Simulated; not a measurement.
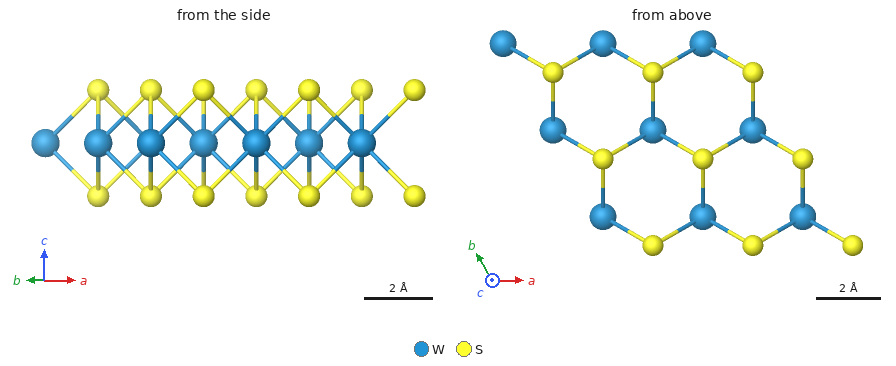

A ball-and-stick picture of a periodic sheet, seen from the side and from above. The surface normal points up in side views; the vacuum is left out. 3×3 cells are drawn in the plane, with atoms at the edges repeated.

The cell holds 1 W, 2 S.

Which atoms form the outer planes?

The top face ends in S, the bottom face in S. The two faces are alike.

Read the thickness off the scale bar.

About 3.1 Å from the lowest to the highest atom.

Count the planes and say what each contains, starting at the top.

Three planes: S / W / S.

What bonds hold it together?

W bonds to six S in a trigonal prismatic arrangement at about 2.4 Å. S is linked to three W in a trigonal pyramidal arrangement at about 2.4 Å. Not all metal-metal contacts are counted. The bonds build WS2 layers parallel to the surface.

It goes back to a structure listed in the Materials Project. It was relaxed at fixed volume with the program, DFT PBEsol+D3(BJ), scalar-relativistic, plane waves, PAW.

Cost: the PBEsol+D3(BJ) fixed-volume relaxation behind this (3 atoms in its input) took 37 s of wall time on one thread of Intel Xeon Platinum 8488C (Sapphire Rapids), with a peak memory of 0.44 GiB. The host was shared with other jobs. The program was a development build.
